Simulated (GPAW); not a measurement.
Consider KF (Pm-3m).

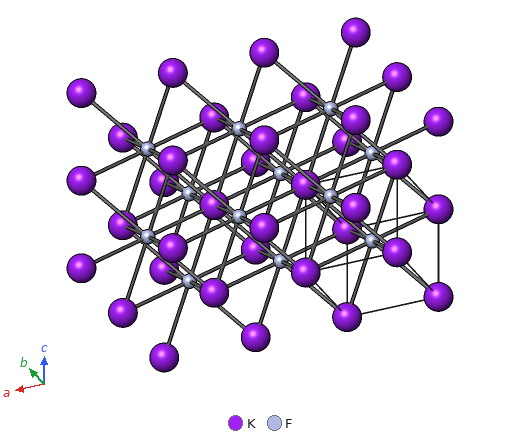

The structure (potassium purple, fluorine light blue). 3×2×2 cells are drawn. Some periodic images of atoms are drawn too.

```xyz
2
Lattice="3.2590 0.0000 0.0000 0.0000 3.2590 0.0000 0.0000 0.0000 3.2590" Properties=species:S:1:pos:R:3 pbc="T T T"
K     0.0000    0.0000    0.0000
F     1.6295    1.6295    1.6295
```

Absorber: atom 1, with 8 F at 2.82 Å (cubic, site symmetry m-3m). Method: GPAW, LDA, full core hole (charged cell), 16-atom cell with 6.5 Å between holes, 4×4×4 k points, dipole transitions, Gaussian full width 0.9 eV up to 4 eV, rising linearly to 3.5 eV at 25 eV.

Q: Predict the near-edge structure at the K K edge.

Main maxima up to 28 eV above the zero (height): 3.7 eV (3.20), 6.6 eV (1.53), 9.2 eV (0.89), 13.5 eV (1.23) and 27.0 eV (1.10). A K edge sees empty p states on the absorber. The total-energy difference plus the lowest empty eigenvalue puts the zero at 3613.00 eV. One term is added: -19.73 eV, since the hole is spin-paired here and a spin-polarised one costs that much less in the free atom (computed apart). The photon energy is then 3593.27 eV. The tabulated edge of the element is 3608.4 eV. The functional and the charged cell's background leave an error in such absolute values: in the free atom LDA prices this hole 11.1 eV below PBE (computed apart), and PBE is itself good to a few eV.

The K K spectrum (energy from the lowest empty level; intensity scaled to a mean of 1 over the first 20 eV):

| E (eV) | intensity |
| --- | --- |
| -2.0 | 0.00 |
| -0.5 | 0.00 |
| 1.0 | 0.08 |
| 2.5 | 1.01 |
| 4.0 | 2.76 |
| 5.5 | 0.95 |
| 7.0 | 1.35 |
| 8.5 | 0.72 |
| 10.0 | 0.78 |
| 11.5 | 1.15 |
| 13.0 | 1.22 |
| 14.5 | 1.14 |
| 16.0 | 0.79 |
| 17.5 | 0.69 |
| 19.0 | 0.60 |
| 20.5 | 0.62 |
| 22.0 | 0.56 |
| 23.5 | 0.64 |
| 25.0 | 0.91 |
| 26.5 | 1.09 |
| 28.0 | 1.07 |

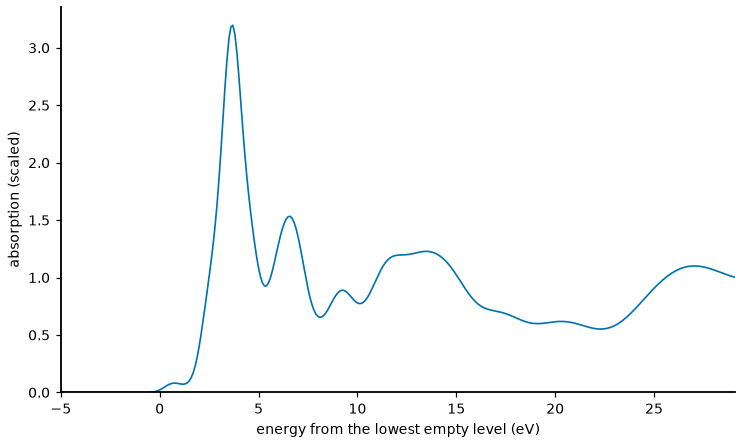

The K K edge.

The mesh is coarse (0.24 Å⁻¹ between points), so small maxima may be mesh ripples. The structure is a computed Materials Project entry and may be a hypothetical form.

Run times and hardware (GPAW, LDA, KF, cutoff 500 eV), all on 4 MPI ranks of Arm Neoverse V2, shared host:

| run | atoms | k-mesh | spectrum's k-mesh | empty bands | core hole | wall time |
| --- | --- | --- | --- | --- | --- | --- |
| SCF | 2 | 8×8×8 | – | – | – | 4.5 s |
| core-level spectrum | 16 | 3×3×3 | 4×4×4 | 167 | FCH | 2.5 min |

[Banner, clock and machine lines of the logs are left out without a mark of their own.]

[Logs are printed without paths, hosts, clocks, repeated set-up lines and the standing remarks that a program may print on its own settings, such as how far it seeks lower states.]

[Hosts, paths, dates, database ids (printed as entryN), source tags and the programs' standing remarks are cut or masked in the printed files.]

[Lists of maxima count a maximum above −3 eV only where it reaches 4 % of the highest in the window and stands out from its surroundings by 2 % of it (1.5 % where it reaches 55 %); shoulders and weaker maxima are passed over, and of the rest the first, up to two pre-edge ones and the few strongest are named.]
